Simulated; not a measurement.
# CH₆BGaSi: single points with varied inputs

Aim: run CH₆BGaSi under a spread of inputs, and see what each costs and gives.

The runs use an electronic-structure code, Gaussian basis; the settings change from run to run.

## (1) The molecule

The geometry comes from an earlier relaxation with PBE0-D4 in a triple-zeta def2 set; it is a stationary point, not always the lowest conformer.

10 atoms, charge 0, spin multiplicity 1.

Atoms are counted from 1 here; the program's logs count them from 0.

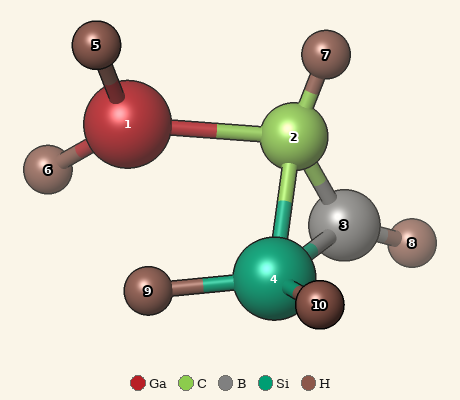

The geometry (gallium red, carbon green, boron grey, silicon teal, hydrogen brown); atoms are numbered from 1 in the order of the file.

As a file:

```tsv
atom	x (Å)	y (Å)	z (Å)
Ga1	-1.1741	0.7966	-0.6075
C2	0.1815	-0.7152	-0.5809
B3	0.4016	-1.5624	0.5904
Si4	0.9294	0.2848	0.8745
H5	-0.9528	1.7934	-1.7892
H6	-2.4442	0.6802	0.2900
H7	0.3838	-0.9215	-1.6311
H8	0.5470	-2.6882	0.9306
H9	-0.1170	1.3672	1.1390
H10	2.2447	0.9649	0.7841
```

## (2) PBE0/def2-SVP

Options: unrestricted orbitals.

Contents of in.yaml:

```yaml
crystal:
  periodic: [false, false, false]
  atoms:
    - {symbol: Ga, position_ang: [-1.174140, 0.796634, -0.607504]}
    - {symbol: C, position_ang: [0.181544, -0.715209, -0.580935]}
    - {symbol: B, position_ang: [0.401632, -1.562387, 0.590417]}
    - {symbol: Si, position_ang: [0.929429, 0.284795, 0.874515]}
    - {symbol: H, position_ang: [-0.952784, 1.793442, -1.789203]}
    - {symbol: H, position_ang: [-2.444222, 0.680190, 0.290027]}
    - {symbol: H, position_ang: [0.383836, -0.921460, -1.631054]}
    - {symbol: H, position_ang: [0.546979, -2.688177, 0.930626]}
    - {symbol: H, position_ang: [-0.117008, 1.367228, 1.139013]}
    - {symbol: H, position_ang: [2.244733, 0.964944, 0.784087]}
basis:
  gaussian: {orbitals: def2-SVP}
magnetization: {spin_polarized: true, initial_magnetization: 0}
hamiltonian: {xc: {name: PBE0}}
```

Run with:

```
$ dft run in.yaml --threads 4 --pin off --events-out ev --progress --plain --max-ram 10444MiB
```

The log of the run:

```text
Functional definition: PBE0
  name "PBE0"
  cite "Adamo & Barone, J. Chem. Phys. 110, 6158 (1999) doi:10.1063/1.478522"
  cite "Perdew, Burke & Ernzerhof, Phys. Rev. Lett. 77, 3865 (1996) doi:10.1103/PhysRevLett.77.3865"
  parent pbe
  parameter a = 0.25
  parameter kappa = 0.804
  parameter beta = 0.06672455060314922
  exchange = (1 - a)*pbe_x(kappa = kappa, mu = beta*pi^2/3) + a*exact_x
  correlation = pbe_c(beta = beta)
1090 factors; integrals over basis functions are off by at most 1.2e-3 eV
mean field evaluation 1: about -62034.6669 eV, gradient 3.7e1 eV
mean field evaluation 2: about -62022.6644 eV, gradient 5.6e1 eV
mean field evaluation 4: about -62041.4890 eV, gradient 2.8e0 eV
mean field evaluation 8: about -62041.5906 eV, gradient 1.8e-1 eV
mean field evaluation 16: about -62041.5908 eV, gradient 5.8e-5 eV
mean field -62041.59083324 eV, -2279.9864098209 hartree, gradient 5.8e-5 eV, S^2 0.000000; 0 other end points of the search recorded, 0 dependent functions left out
reference -62041.59086493 eV, -2279.9864109854 hartree; 31, 31 occupied and 77, 77 virtual orbitals, 1090 factors
Total energy: -62041.59086493 eV, -2279.9864109854 hartree
```

Wall time 1.8 s (4 threads of Intel Xeon at 2.60GHz, shared host); peak memory 0.35 GiB.

⟨S²⟩ 0.000.

## (3) rPW86-PBE/def2-SVPD

This run has atoms shaken by 0.15 Å, density fitting with cc-pVTZ-jkfit.

Contents of in.yaml:

```yaml
crystal:
  periodic: [false, false, false]
  atoms:
    - {symbol: Ga, position_ang: [-1.054764, 1.000394, -0.685428]}
    - {symbol: C, position_ang: [0.193442, -0.463789, -0.568286]}
    - {symbol: B, position_ang: [0.422536, -1.744104, 0.399346]}
    - {symbol: Si, position_ang: [0.655957, 0.225934, 0.798689]}
    - {symbol: H, position_ang: [-0.877737, 1.732613, -1.534711]}
    - {symbol: H, position_ang: [-2.332139, 0.759351, 0.501565]}
    - {symbol: H, position_ang: [0.599542, -1.078432, -1.373214]}
    - {symbol: H, position_ang: [0.523578, -2.786629, 0.875018]}
    - {symbol: H, position_ang: [-0.248836, 1.485793, 1.117629]}
    - {symbol: H, position_ang: [2.240630, 1.068622, 0.710852]}
basis:
  gaussian: {orbitals: def2-SVPD, fitting: {mean_field: cc-pVTZ-jkfit}}
hamiltonian: {xc: {name: rPW86-PBE}}
output: {forces: true}
```

The command is unchanged.

The log of the run, cut to the lines that bear on the results:

```text
Functional definition: rPW86-PBE
  name "rPW86-PBE"
  cite "Murray, Lee & Langreth, J. Chem. Theory Comput. 5, 2754 (2009) doi:10.1021/ct900365q"
  cite "Perdew, Burke & Ernzerhof, Phys. Rev. Lett. 77, 3865 (1996) doi:10.1103/PhysRevLett.77.3865"
  parent pbe
[...]
666 factors; integrals over basis functions are off by at most 1.5e-1 eV
[...]
mean field -62082.67538740 eV, -2281.4962393383 hartree, gradient 4.6e-5 eV, S^2 0.000000; 0 other end points of the search recorded, 0 dependent functions left out
[...]
reference -62082.67553349 eV, -2281.4962447069 hartree; 31, 31 occupied and 119, 119 virtual orbitals, 666 factors
Total energy: -62082.67553349 eV, -2281.4962447069 hartree
Atom 0 at    -1.054764     1.000394    -0.685428 Å, force    -5.817973    -9.371771    12.429924 eV/Å
Atom 1 at     0.193442    -0.463789    -0.568286 Å, force    -1.333352    -8.656415    -6.201841 eV/Å
Atom 2 at     0.422536    -1.744104     0.399346 Å, force    -1.333990     4.912191     0.054738 eV/Å
Atom 3 at     0.655957     0.225934     0.798689 Å, force     6.766438     4.038874     8.790812 eV/Å
Atom 4 at    -0.877737     1.732613    -1.534711 Å, force     2.506191    10.639865   -12.080586 eV/Å
Atom 5 at    -2.332139     0.759351     0.501565 Å, force     0.944351     0.186221    -1.484070 eV/Å
Atom 6 at     0.599542    -1.078432    -1.373214 Å, force    -0.087271     0.962784    -1.374081 eV/Å
Atom 7 at     0.523578    -2.786629     0.875018 Å, force     0.285412    -1.181112    -0.072906 eV/Å
Atom 8 at    -0.248836     1.485793     1.117629 Å, force     0.103214    -0.522656    -0.297766 eV/Å
Atom 9 at     2.240630     1.068622     0.710852 Å, force    -2.033021    -1.007982     0.235777 eV/Å
Dipole moment:    -0.032014    -0.185415    -0.329268 e Å
```

Wall time 2.9 s (4 threads of Intel Xeon at 2.60GHz, shared host); peak memory 0.26 GiB.

Largest force 16.619 eV/Å, dipole 1.82 D.

## (4) PBE-QIDH/aug-cc-pVDZ

This run has atoms shaken by 0.08 Å.

Contents of in.yaml:

```yaml
crystal:
  periodic: [false, false, false]
  atoms:
    - {symbol: Ga, position_ang: [-1.158085, 0.698538, -0.571142]}
    - {symbol: C, position_ang: [0.208633, -0.709412, -0.757833]}
    - {symbol: B, position_ang: [0.514129, -1.518725, 0.651930]}
    - {symbol: Si, position_ang: [0.893968, 0.177829, 0.917813]}
    - {symbol: H, position_ang: [-0.999511, 1.762625, -1.759926]}
    - {symbol: H, position_ang: [-2.490024, 0.631859, 0.392849]}
    - {symbol: H, position_ang: [0.437321, -0.913371, -1.649210]}
    - {symbol: H, position_ang: [0.490142, -2.820610, 0.827806]}
    - {symbol: H, position_ang: [-0.100758, 1.424440, 1.062921]}
    - {symbol: H, position_ang: [2.158781, 0.774288, 0.702654]}
basis:
  gaussian: {orbitals: aug-cc-pVDZ}
hamiltonian: {xc: {name: PBE-QIDH}}
output: {forces: true}
```

Same command.

The log of the run, cut to the lines that bear on the results:

```text
Functional definition: PBE-QIDH
  name "PBE-QIDH"
  cite "Brémond, Sancho-García, Pérez-Jiménez & Adamo, J. Chem. Phys. 141, 031101 (2014) doi:10.1063/1.4890314"
  cite "Perdew, Burke & Ernzerhof, Phys. Rev. Lett. 77, 3865 (1996) doi:10.1103/PhysRevLett.77.3865"
[...]
1658 factors; integrals over basis functions are off by at most 7.1e-4 eV
[...]
mean field -62030.87216829 eV, -2279.5925061493 hartree, gradient 8.8e-6 eV, S^2 0.000000; 0 other end points of the search recorded, 0 dependent functions left out
16 core orbitals not correlated: weight in the atoms' cores, before any rotation towards them, 1.000 or more for the frozen orbitals, at most 0.000 for the correlated occupied ones
reference -62030.87219536 eV, -2279.5925071442 hartree; 15, 15 occupied and 132, 132 virtual orbitals, 1658 factors
second order -14.06043763 eV of doubles, -0.00000000 eV of singles
[...]
Atom 0 at    -1.158085     0.698538    -0.571142 Å, force    -1.385085     0.920856    -0.380158 eV/Å
Atom 1 at     0.208633    -0.709412    -0.757833 Å, force    -1.295059     0.338335    12.367861 eV/Å
Atom 2 at     0.514129    -1.518725     0.651930 Å, force    -2.424961    -5.693987    -3.900742 eV/Å
Atom 3 at     0.893968     0.177829     0.917813 Å, force    -0.198196     4.293695    -0.701137 eV/Å
Atom 4 at    -0.999511     1.762625    -1.759926 Å, force    -0.182161    -0.255139     0.432571 eV/Å
Atom 5 at    -2.490024     0.631859     0.392849 Å, force     0.969033    -0.036656    -0.589595 eV/Å
Atom 6 at     0.437321    -0.913371    -1.649210 Å, force     2.225994    -1.852123    -7.697913 eV/Å
Atom 7 at     0.490142    -2.820610     0.827806 Å, force     0.418828     2.396225     0.021226 eV/Å
Atom 8 at    -0.100758     1.424440     1.062921 Å, force     0.404050    -0.885793     0.083062 eV/Å
Atom 9 at     2.158781     0.774288     0.702654 Å, force     1.467558     0.774587     0.364825 eV/Å
Dipole moment:     0.269337     0.024315     0.170154 e Å
```

It took 8.5 s on 4 threads of Intel Xeon at 2.60GHz, shared host; peak memory 0.65 GiB.

Largest force 12.440 eV/Å, dipole 1.53 D.

## (5) PBE0-DH/ANO-RCC-VTZP

This run has charge -1, multiplicity 2.

Contents of in.yaml:

```yaml
crystal:
  periodic: [false, false, false]
  atoms:
    - {symbol: Ga, position_ang: [-1.174140, 0.796634, -0.607504]}
    - {symbol: C, position_ang: [0.181544, -0.715209, -0.580935]}
    - {symbol: B, position_ang: [0.401632, -1.562387, 0.590417]}
    - {symbol: Si, position_ang: [0.929429, 0.284795, 0.874515]}
    - {symbol: H, position_ang: [-0.952784, 1.793442, -1.789203]}
    - {symbol: H, position_ang: [-2.444222, 0.680190, 0.290027]}
    - {symbol: H, position_ang: [0.383836, -0.921460, -1.631054]}
    - {symbol: H, position_ang: [0.546979, -2.688177, 0.930626]}
    - {symbol: H, position_ang: [-0.117008, 1.367228, 1.139013]}
    - {symbol: H, position_ang: [2.244733, 0.964944, 0.784087]}
basis:
  gaussian: {orbitals: ANO-RCC-VTZP}
total_charge: -1
magnetization: {spin_polarized: true, initial_magnetization: 1}
hamiltonian: {xc: {name: PBE0-DH}}
output: {forces: true}
```

Same command.

The log of the run, cut to the lines that bear on the results:

```text
Functional definition: PBE0-DH
  name "PBE0-DH"
  cite "Brémond & Adamo, J. Chem. Phys. 135, 024106 (2011) doi:10.1063/1.3604569"
  cite "Perdew, Burke & Ernzerhof, Phys. Rev. Lett. 77, 3865 (1996) doi:10.1103/PhysRevLett.77.3865"
[...]
1319 factors; integrals over basis functions are off by at most 1.0e-3 eV
[...]
mean field -62581.17446419 eV, -2299.8157425154 hartree, gradient 9.5e-6 eV, S^2 0.764396; 6 other end points of the search recorded, 0 dependent functions left out
16 core orbitals not correlated: weight in the atoms' cores, before any rotation towards them, 1.000 or more for the frozen orbitals, at most 0.000 for the correlated occupied ones
reference -62581.17450336 eV, -2299.8157439549 hartree; 16, 15 occupied and 189, 190 virtual orbitals, 1319 factors
second order -30.69958371 eV of doubles, -0.00000000 eV of singles
[...]
Relativity: scalar
Atom 0 at    -1.174140     0.796634    -0.607504 Å, force     0.173214    -1.044230    -0.320296 eV/Å
Atom 1 at     0.181544    -0.715209    -0.580935 Å, force    -0.888033     0.931415    -1.246296 eV/Å
Atom 2 at     0.401632    -1.562387     0.590417 Å, force    -0.335063    -0.525655     1.284542 eV/Å
Atom 3 at     0.929429     0.284795     0.874515 Å, force     0.159277    -0.698063     0.287400 eV/Å
Atom 4 at    -0.952784     1.793442    -1.789203 Å, force    -0.033266     0.298356     0.076207 eV/Å
Atom 5 at    -2.444222     0.680190     0.290027 Å, force    -0.063629     0.297619     0.119474 eV/Å
Atom 6 at     0.383836    -0.921460    -1.631054 Å, force     0.606316     0.281295    -0.004869 eV/Å
Atom 7 at     0.546979    -2.688177     0.930626 Å, force     0.166918    -0.087436     0.036194 eV/Å
Atom 8 at    -0.117008     1.367228     1.139013 Å, force     0.137415     0.134309     0.122026 eV/Å
Atom 9 at     2.244733     0.964944     0.784087 Å, force     0.076851     0.412391    -0.354383 eV/Å
Dipole moment:    -0.250174     0.462219    -0.386947 e Å
```

Wall time 39 s (4 threads of Intel Xeon at 2.60GHz, shared host); peak memory 1.2 GiB.

Largest force 1.791 eV/Å, ⟨S²⟩ 0.764.

## (6) PBE-QIDH/aug-cc-pVDZ

Options: density fitting with def2-universal-jkfit, the search for lower states set to off.

in.yaml: that of step 5 with these lines changed.

```diff
@@ -14,6 +14,5 @@
 basis:
-  gaussian: {orbitals: ANO-RCC-VTZP}
-total_charge: -1
-magnetization: {spin_polarized: true, initial_magnetization: 1}
-hamiltonian: {xc: {name: PBE0-DH}}
+  gaussian: {orbitals: aug-cc-pVDZ, fitting: {mean_field: def2-universal-jkfit}}
+hamiltonian: {xc: {name: PBE-QIDH}}
+scf: {lower_state_search: off}
 output: {forces: true}
```

Launched as before.

The log of the run, cut to the lines that bear on the results:

```text
Functional definition: PBE-QIDH
  name "PBE-QIDH"
  cite "Brémond, Sancho-García, Pérez-Jiménez & Adamo, J. Chem. Phys. 141, 031101 (2014) doi:10.1063/1.4890314"
  cite "Perdew, Burke & Ernzerhof, Phys. Rev. Lett. 77, 3865 (1996) doi:10.1103/PhysRevLett.77.3865"
[...]
652 factors; integrals over basis functions are off by at most 3.6e-1 eV
[...]
mean field -62032.90960903 eV, -2279.6673807154 hartree, gradient 4.7e-6 eV, S^2 0.000000; 0 other end points of the search recorded, 0 dependent functions left out
16 core orbitals not correlated: weight in the atoms' cores, before any rotation towards them, 1.000 or more for the frozen orbitals, at most 0.000 for the correlated occupied ones
reference -62032.90963626 eV, -2279.6673817161 hartree; 15, 15 occupied and 132, 132 virtual orbitals, 652 factors
second order -13.84259814 eV of doubles, -0.00000000 eV of singles
[...]
Atom 1 at     0.181544    -0.715209    -0.580935 Å, force    -0.256096     0.033675    -0.380867 eV/Å
Atom 2 at     0.401632    -1.562387     0.590417 Å, force    -0.046867    -0.292734     0.199335 eV/Å
Atom 3 at     0.929429     0.284795     0.874515 Å, force     0.265593     0.333019     0.318380 eV/Å
Atom 4 at    -0.952784     1.793442    -1.789203 Å, force    -0.008681    -0.054569     0.073145 eV/Å
Atom 5 at    -2.444222     0.680190     0.290027 Å, force     0.075523     0.013666    -0.053051 eV/Å
Atom 6 at     0.383836    -0.921460    -1.631054 Å, force     0.072622    -0.031648    -0.154535 eV/Å
Atom 7 at     0.546979    -2.688177     0.930626 Å, force     0.020148    -0.094348     0.033531 eV/Å
Atom 8 at    -0.117008     1.367228     1.139013 Å, force    -0.033977     0.017551    -0.002564 eV/Å
Atom 9 at     2.244733     0.964944     0.784087 Å, force     0.047137     0.022108     0.001844 eV/Å
Dipole moment:     0.109304     0.054911    -0.068760 e Å
Checks for a lower state left out: starts, cluster_reference, orbital_swaps, neighbouring_geometries, increment
```

Run time: 4.9 s. Hardware: 4 threads of Intel Xeon at 2.60GHz, shared host; peak memory 0.51 GiB.

Largest force 0.532 eV/Å, dipole 0.67 D.

(Continued in part 2 of 2.)
